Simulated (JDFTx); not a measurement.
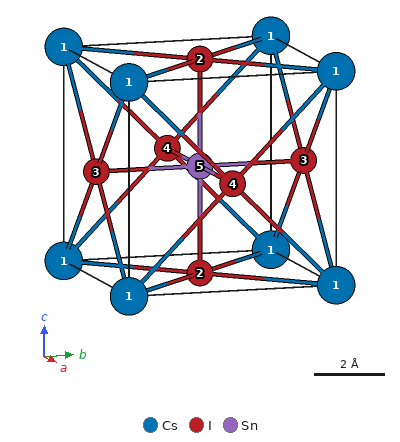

The structure (ball-and-stick view of the cell of the calculation, seen slightly off an axis; atoms are numbered from 1 in the order of the input). An atom can appear more than once, as a periodic image. Near neighbours in the periodic cell (some may lie outside the picture): Cs has 12 I at 4.39 Å; I has 4 Cs at 4.39 Å and 2 Sn at 3.10 Å; Sn has 6 I at 3.10 Å.

Run report: CsSnI3, band-structure run

- system: CsSnI3 (5 atoms in the cell)
- method: Kohn-Sham DFT of a periodic cell, PBEsol, PseudoDojo-SR-PBEsol-0.4.1-standard, no spin polarisation (JDFTx 1.7.0 (patched build))

The structure derives from an entry of the Crystallography Open Database.

Input file:
```
lattice \
   11.7270734116     0.0000000000     0.0000000000 \
    0.0000000000    11.7270734116     0.0000000000 \
    0.0000000000     0.0000000000    11.7270734116
coords-type Lattice
ion Cs     0.0000000000     0.0000000000     0.0000000000 1
ion I      0.5000000000     0.5000000000     0.0000000000 1
ion I      0.5000000000     0.0000000000     0.5000000000 1
ion I      0.0000000000     0.5000000000     0.5000000000 1
ion Sn     0.5000000000     0.5000000000     0.5000000000 1

ion-species pseudo/Cs.upf
ion-species pseudo/I.upf
ion-species pseudo/Sn.upf
elec-cutoff 36 288
elec-ex-corr gga-PBEsol
elec-smearing Fermi 0.0018374661
elec-n-bands 30
electronic-minimize nIterations 30 energyDiffThreshold 1e-06
davidson-band-ratio 1.3
forces-output-coords Cartesian
include path.kpoints
symmetries none
fix-electron-density run.$VAR

dump-name bands.$VAR
dump End Ecomponents EigStats BandEigs Kpoints Forces
```

File path.kpoints:
```
kpoint +0.0000000000 +0.0000000000 +0.0000000000 0.020000000000
kpoint +0.0000000000 +0.0833333333 +0.0000000000 0.020000000000
kpoint +0.0000000000 +0.1666666667 +0.0000000000 0.020000000000
kpoint +0.0000000000 +0.2500000000 +0.0000000000 0.020000000000
kpoint +0.0000000000 +0.3333333333 +0.0000000000 0.020000000000
kpoint +0.0000000000 +0.4166666667 +0.0000000000 0.020000000000
kpoint +0.0000000000 +0.5000000000 +0.0000000000 0.020000000000
kpoint +0.0833333333 +0.5000000000 +0.0000000000 0.020000000000
kpoint +0.1666666667 +0.5000000000 +0.0000000000 0.020000000000
kpoint +0.2500000000 +0.5000000000 +0.0000000000 0.020000000000
kpoint +0.3333333333 +0.5000000000 +0.0000000000 0.020000000000
kpoint +0.4166666667 +0.5000000000 +0.0000000000 0.020000000000
kpoint +0.5000000000 +0.5000000000 +0.0000000000 0.020000000000
kpoint +0.4444444444 +0.4444444444 +0.0000000000 0.020000000000
kpoint +0.3888888889 +0.3888888889 +0.0000000000 0.020000000000
kpoint +0.3333333333 +0.3333333333 +0.0000000000 0.020000000000
kpoint +0.2777777778 +0.2777777778 +0.0000000000 0.020000000000
kpoint +0.2222222222 +0.2222222222 +0.0000000000 0.020000000000
kpoint +0.1666666667 +0.1666666667 +0.0000000000 0.020000000000
kpoint +0.1111111111 +0.1111111111 +0.0000000000 0.020000000000
kpoint +0.0555555556 +0.0555555556 +0.0000000000 0.020000000000
kpoint +0.0000000000 +0.0000000000 +0.0000000000 0.020000000000
kpoint +0.0454545455 +0.0454545455 +0.0454545455 0.020000000000
kpoint +0.0909090909 +0.0909090909 +0.0909090909 0.020000000000
kpoint +0.1363636364 +0.1363636364 +0.1363636364 0.020000000000
kpoint +0.1818181818 +0.1818181818 +0.1818181818 0.020000000000
kpoint +0.2272727273 +0.2272727273 +0.2272727273 0.020000000000
kpoint +0.2727272727 +0.2727272727 +0.2727272727 0.020000000000
kpoint +0.3181818182 +0.3181818182 +0.3181818182 0.020000000000
kpoint +0.3636363636 +0.3636363636 +0.3636363636 0.020000000000
kpoint +0.4090909091 +0.4090909091 +0.4090909091 0.020000000000
kpoint +0.4545454545 +0.4545454545 +0.4545454545 0.020000000000
kpoint +0.5000000000 +0.5000000000 +0.5000000000 0.020000000000
kpoint +0.4500000000 +0.5000000000 +0.4500000000 0.020000000000
kpoint +0.4000000000 +0.5000000000 +0.4000000000 0.020000000000
kpoint +0.3500000000 +0.5000000000 +0.3500000000 0.020000000000
kpoint +0.3000000000 +0.5000000000 +0.3000000000 0.020000000000
kpoint +0.2500000000 +0.5000000000 +0.2500000000 0.020000000000
kpoint +0.2000000000 +0.5000000000 +0.2000000000 0.020000000000
kpoint +0.1500000000 +0.5000000000 +0.1500000000 0.020000000000
kpoint +0.1000000000 +0.5000000000 +0.1000000000 0.020000000000
kpoint +0.0500000000 +0.5000000000 +0.0500000000 0.020000000000
kpoint +0.0000000000 +0.5000000000 +0.0000000000 0.020000000000
kpoint +0.5000000000 +0.5000000000 +0.0000000000 0.020000000000
kpoint +0.5000000000 +0.5000000000 +0.0833333333 0.020000000000
kpoint +0.5000000000 +0.5000000000 +0.1666666667 0.020000000000
kpoint +0.5000000000 +0.5000000000 +0.2500000000 0.020000000000
kpoint +0.5000000000 +0.5000000000 +0.3333333333 0.020000000000
kpoint +0.5000000000 +0.5000000000 +0.4166666667 0.020000000000
kpoint +0.5000000000 +0.5000000000 +0.5000000000 0.020000000000
```

Command:
```bash
jdftx -c 2 -i bands.in -o bands.out
```

Log:
```
*************** JDFTx 1.7.0 (patched build) ***************

Input parsed successfully to the following command list (including defaults):
[... the input with its defaults ...]

---------- Initializing the Grid ----------
R =
[      11.7271            0            0  ]
[            0      11.7271            0  ]
[            0            0      11.7271  ]
unit cell volume = 1612.76
G =
[   0.535785          0          0  ]
[          0   0.535785          0  ]
[          0          0   0.535785  ]
Minimum fftbox size, Smin = [  92  92  92  ]
Chosen fftbox size, S = [  96  96  96  ]

---------- Initializing tighter grid for wavefunction operations ----------
R =
[      11.7271            0            0  ]
[            0      11.7271            0  ]
[            0            0      11.7271  ]
unit cell volume = 1612.76
G =
[   0.535785          0          0  ]
[          0   0.535785          0  ]
[          0          0   0.535785  ]
Minimum fftbox size, Smin = [  64  64  64  ]
Chosen fftbox size, S = [  64  64  64  ]

---------- Exchange Correlation functional ----------
Initalized PBEsol GGA exchange.
Initalized PBEsol GGA correlation.

---------- Setting up pseudopotentials ----------
Width of ionic core gaussian charges (only for fluid interactions / plotting) set to 0

Reading pseudopotential file 'pseudo/Cs.upf':
  'Cs' pseudopotential, 'PBESOL' functional
  Generated using ONCVPSP code by D. R. Hamann
  9 valence electrons, 3 orbitals, 8 projectors, 1001 radial grid points, with lMax = 3
    5S    l: 0   occupation:  2.0   eigenvalue: -0.984456
    5P    l: 1   occupation:  6.0   eigenvalue: -0.497784
    6S    l: 0   occupation:  1.0   eigenvalue: -0.076577
  WARNING: large normalization error in atomic orbital 2s (integral: 0.963582).
  Core radius for overlap checks: 2.04 bohrs.

Reading pseudopotential file 'pseudo/I.upf':
  'I' pseudopotential, 'PBESOL' functional
  Generated using ONCVPSP code by D. R. Hamann
  7 valence electrons, 2 orbitals, 6 projectors, 1001 radial grid points, with lMax = 2
    5S    l: 0   occupation:  2.0   eigenvalue: -0.641221
    5P    l: 1   occupation:  5.0   eigenvalue: -0.260836
  Core radius for overlap checks: 2.24 bohrs.

Reading pseudopotential file 'pseudo/Sn.upf':
  'Sn' pseudopotential, 'PBESOL' functional
  Generated using ONCVPSP code by D. R. Hamann
  14 valence electrons, 3 orbitals, 6 projectors, 1001 radial grid points, with lMax = 2
    4D    l: 2   occupation: 10.0   eigenvalue: -0.947846
    5S    l: 0   occupation:  2.0   eigenvalue: -0.389375
    5P    l: 1   occupation:  2.0   eigenvalue: -0.136297
  Core radius for overlap checks: 2.33 bohrs.

Initialized 3 species with 5 total atoms.

Folded 50 k-points by 1x1x1 to 50 k-points.

---------- Setting up k-points, bands, fillings ----------
No reducable k-points.
Computing the number of bands and number of electrons
Calculating initial fillings.
nElectrons:  44.000000   nBands: 30   nStates: 50

----- Setting up reduced wavefunction bases (one per k-point) -----
average nbasis = 16644.780 , ideal nbasis = 16638.596

---------- Setting up ewald sum ----------
Optimum gaussian width for ewald sums = 3.577706 bohr.
Real space sum over 729 unit cells with max indices [  4  4  4  ]
Reciprocal space sum over 2197 terms with max indices [  6  6  6  ]

---------- Allocating electronic variables ----------
Reading n from file 'run.n' ... done
Initializing wave functions:  linear combination of atomic orbitals
Note: number of bands (30) exceeds available atomic orbitals (26)

----------- Band structure minimization -------------
Minimization will be done independently for each quantum number.

---- Minimization of quantum number:     0  [ +0.0000000 +0.0000000 +0.0000000 ]  0.040000000 ----
BandDavidson: Iter:   0  Eband: -0.057192956607309
BandDavidson: Iter:   1  Eband: -0.092154077835516  dEband: -3.496112e-02
BandDavidson: Iter:   2  Eband: -0.105271701774664  dEband: -1.311762e-02
BandDavidson: Iter:   3  Eband: -0.111786773286029  dEband: -6.515072e-03
[... 875 lines of inner loops ...]
BandDavidson: Iter:  14  Eband: -0.118763439186956  dEband: -1.186984e-06
BandDavidson: Iter:  15  Eband: -0.118764147074001  dEband: -7.078870e-07
BandDavidson: Converged (dEband<1.000000e-06)
	FillingsUpdate:  mu: +0.154827955  nElectrons: 44.000000
WARNING: these k-points are no uniform mesh, so that mu and the fillings of partly filled bands are only those of these points: take mu from the calculation that made the density or potential.

Dumping 'bands.eigStats' ...
	eMin: -0.664033 at state 4 ( [ +0.000000 +0.333333 +0.000000 ] spin 0 )
	HOMO: +0.152905 at state 32 ( [ +0.500000 +0.500000 +0.500000 ] spin 0 )
	mu  : +0.154828
	LUMO: +0.159730 at state 49 ( [ +0.500000 +0.500000 +0.500000 ] spin 0 )
	eMax: +0.346468 at state 32 ( [ +0.500000 +0.500000 +0.500000 ] spin 0 )
	HOMO-LUMO gap: +0.006825
	Optical gap  : +0.006825 at state 32 ( [ +0.500000 +0.500000 +0.500000 ] spin 0 )
Done!
```

Key numbers:

- outcome: converged
- space group (tolerance 0.01 Å): Pm-3m (221)
- electrons treated: 44
- gap on the band path: 0.19 eV
- hardware: 2 threads of Intel Xeon (Granite Rapids), 128 GiB of memory available, shared host
- wall time: 1.8 min (CPU time 3.3 min)
- peak memory: 0.53 GiB

Notes on the run: WARNING: large normalization error in atomic orbital 2s (integral: 0.963582). Points of doubt noted for this run: coarse mesh. The k-point mesh is coarse for a cell of this size, so the results may not be converged.
